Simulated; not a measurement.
## Ta: single-point calculation

- system: Ta (Im-3m, 1 atom in the cell)
- method: DFT, LDA, plane waves, PAW, PAW set soft_1, no spin polarisation

The structure derives from an entry of the Crystallography Open Database. Figures and captions count atoms from 1; the log counts them from 0 in places.

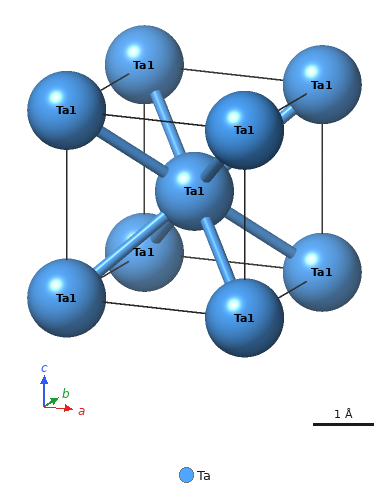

Figure 1. The structure as given in the input (ball-and-stick view of the cell 2 times as large as that of the calculation, set on its symmetry axes, seen slightly off an axis; atoms are numbered from 1 in the order of the input). An atom can appear more than once, as a periodic image. Near neighbours in the periodic cell (some may lie outside the picture): Ta has 8 Ta at 2.82 Å.

The input:
```yaml
crystal:
  lattice:
    - [-1.6264250576, 1.6264250576, 1.6264250576]
    - [1.6264250576, -1.6264250576, 1.6264250576]
    - [1.6264250576, 1.6264250576, -1.6264250576]
  atoms:
    - { symbol: Ta, position: [0.0, 0.0, 0.0] }
basis:
  ecutwfc: 420
kpoints:
  mp_grid: { grid: [18, 18, 18] }
hamiltonian:
  xc: lda
  pseudopotentials: { kind: paw, paw: { folder: soft_1 } }
scf:
  occupations: { method: gaussian, width: 0.1 }
  algorithm: density_mixing
  initial_density: { chi_scale: 0.3 }
output:
  forces: true
  eigenvalues: true
  stress: true
```

Run as:
```bash
dft run input.yaml --threads 4 --pin off --max-ram 12288MiB --backend cpu --events-out ev --progress --plain --runs-dir out
```

The program's output:
```
Warning: [file] the record states the generating functional pbe (its physics header spells it `PBE`), which answers neither for hamiltonian.xc's functional nor for the lda family's — results may be inconsistent (PPs are generated against a specific XC)
Engine: dft, aarch64-unknown-linux-gnu
Pseudopotentials: kind: paw
Pseudopotential: Ta, paw, valence charge 13, recommended cutoff 420 eV (normal), [file]
Functional definition: SPW92
  exchange = slater_x
  correlation = pw_c
Crystal: 1 atoms, lattice volume = 17.209 Å³
Basis set: ecut = 420 eV, 321 PW (Γ)
Bands: 11, of which v1, the nominal top of the filled ones, is band 7 counted from 1 (6 counted from 0)
Symmetry: 48 space group operations
Space group: Im-3m (ITA 229), of the structure as read, at distance tolerance 2.6e-5 Å
k-points: 195 of 5832
Non-local potential: Ta, projectors of the file, l = 0: 3, l = 1: 2, l = 2: 2, l = 3: 1
PAW form: soft (Blöchl's): semilocal exchange-correlation on the pseudo side does not see the compensation charge
PAW frozen core: Ta, regenerated for the run's functional, and the local potential with it (the file was generated under x = pbe(κ = 0.804, μ = 0.2195149727645171), c = pbe(β = 0.06672455060314922))
PAW one-centre angular grid: Ta, 590 points (default); XC on 64 Gauss nodes
Initial density: superposition of atomic densities (chi_scale 0.3, normalization cell)
Initial wavefunctions: pseudopotential atomic-orbital guess
Functional: x = slater, c = lda
SCF iter   1: F=—  HF=-9683.472269 eV  |F-HF|=—  |Δ(HF+E_count)|=         —  Δρ=3.84e-2  dr2=2.52e-1  ethr=3.10e-3  ⟨swp⟩=5.0  Hψ=11048  notcnv=0
preconditioner: auto → none  [metal: Δε(μ)=0.005 eV  Ē_g=8.812 eV  σ=0.100 eV  W_gap=0.03  n_scr=0 (ndim 8)  ℏωp=20.0 eV  f_vac=0.000  D(μ)=1.16/eV (n_scr^D=12)]
SCF iter   2: F=—  HF=-9683.370370 eV  |F-HF|=—  |Δ(HF+E_count)|=   1.02e-1  Δρ=1.38e-2  dr2=1.69e-2  ethr=1.94e-3  ⟨swp⟩=2.6  Hψ=4949  notcnv=0  defer=61
SCF iter   3: F=—  HF=-9683.366975 eV  |F-HF|=—  |Δ(HF+E_count)|=   3.39e-3  Δρ=3.93e-3  dr2=8.54e-4  ethr=1.30e-4  ⟨swp⟩=2.2  Hψ=2625  notcnv=0  defer=61
SCF iter   4: F=—  HF=-9683.366984 eV  |F-HF|=—  |Δ(HF+E_count)|=   8.54e-6  Δρ=1.11e-4  dr2=4.47e-7  ethr=6.57e-6  ⟨swp⟩=1.0  Hψ=2084  notcnv=0  defer=61
SCF iter   5: F=—  HF=-9683.366984 eV  |F-HF|=—  |Δ(HF+E_count)|=   3.81e-7  Δρ=1.67e-5  dr2=8.83e-9  ethr=7.69e-10  ⟨swp⟩=7.1  Hψ=10745  notcnv=0
SCF iter   6: F=-9683.366984 eV  HF=-9683.366984 eV  |F-HF|=3.09e-11  |Δ(HF+E_count)|=   2.04e-9  Δρ=1.01e-6  dr2=4.17e-11  ethr=6.79e-11  ⟨swp⟩=1.1  Hψ=6321  notcnv=0
SCF 1 converged in 6 iterations: F = -9683.366984 eV  dr2 = 4.17e-11
  greatest PAW one-centre occupation: 0.999 electrons in one spin orbital (limit 2), on the Ta atom at site 0 (counted from 0), in its partial waves of l = 0
SCF converged after 6 iterations
Free energy (F): -9683.366984 eV
Harris-Foulkes:  -9683.366984 eV  (|F-HF|=3.09e-11)
Internal energy: -9683.361289 eV  (E = F + TS)
E sigma→0 (E₀):  -9683.364136 eV
Entropy (-TS):   -0.005696 eV (-5.696 meV/atom)
Fermi energy:    19.126332 eV
--- Per-component energies (eV) ---
  E_band       = -96.364217
  E_kinetic    = 395.853864
  E_local      = -526.860038  (includes V_loc(G=0)·N_el)
  E_nonlocal   = -5.838341
  E_hartree    = 191.561862
  E_xc         = -319.277096
  E_vxc        = -235.029976  (∫ρ·V_xc dr)
  E_paw        = -8057.758983  (= ΣΔE_a)
  E_vpaw       = -107.613531  (= ΣTr[D̂ρ^β])
  E_aug_tail   = 0.000100  (compensation charges beyond the density's cutoff)
  E_ewald      = -1361.301654
  E_core_change = 0.258997  (= ΣΔE_core)
  E_smearing   = -0.005696  (= −TS)
  E_closure    = 0.000000  (closes the sum)
  Σ components = -9683.366984   (vs F -9683.366984, Δ=0.00e0)
--- Forces (eV/Å), atoms counted from 1 ---
  atom   1  Ta     0.00000000     0.00000000    -0.00000000
  max |Σ_I F_I| component: 1.64e-31 eV/Å
--- Stress (GPa, compression-positive) ---
       -0.032441       0.000000       0.000000
       -0.000000      -0.032441      -0.000000
       -0.000000       0.000000      -0.032441
  P = ⅓ Tr σ = -0.0324 GPa (-0.324 kbar)
--- Band table (eV; the first three rows and the last of 195) ---
  k-point 0: bands = ["-47.8349", "-13.6825", "-13.6825", "-13.6825", "11.0825", "19.8062", "19.8062", "19.8062", "23.2293", "23.2293", "33.9916"]
  k-point 1: bands = ["-47.8306", "-13.7280", "-13.6963", "-13.6828", "11.2293", "19.7104", "19.7806", "19.9500", "23.0677", "23.2286", "34.1264"]
  k-point 2: bands = ["-47.8184", "-13.8575", "-13.7360", "-13.6837", "11.6533", "19.4469", "19.6710", "20.3768", "22.7332", "23.2352", "34.4727"]
  k-point 194: bands = ["-47.5875", "-14.6351", "-14.6351", "-14.6351", "15.0423", "15.0423", "26.3040", "26.3040", "26.3040", "28.2107", "28.2107"]
```

Summary:

- outcome: converged
- space group (tolerance 0.01 Å): Im-3m (229)
- electrons treated: 13
- free energy: −9683.3670 eV
- Fermi energy: 19.126 eV
- gap on the k-point mesh: none (metallic)
- pressure: −0.03 GPa
- largest force (length of the vector): under 0.001 eV/Å
- hardware: 4 threads of Arm Neoverse N1, 98 GiB of memory available, shared host
- wall time: 1.4 s (CPU time 3.8 s)
- peak memory: 0.27 GiB

Notes:

Settings chosen away from the usual ones: scf.algorithm set to density_mixing; scf.initial_density.chi_scale set to 0.3. Warnings of the run: the PAW datasets were made with another functional. Spin–orbit coupling is left out, which matters for Ta.
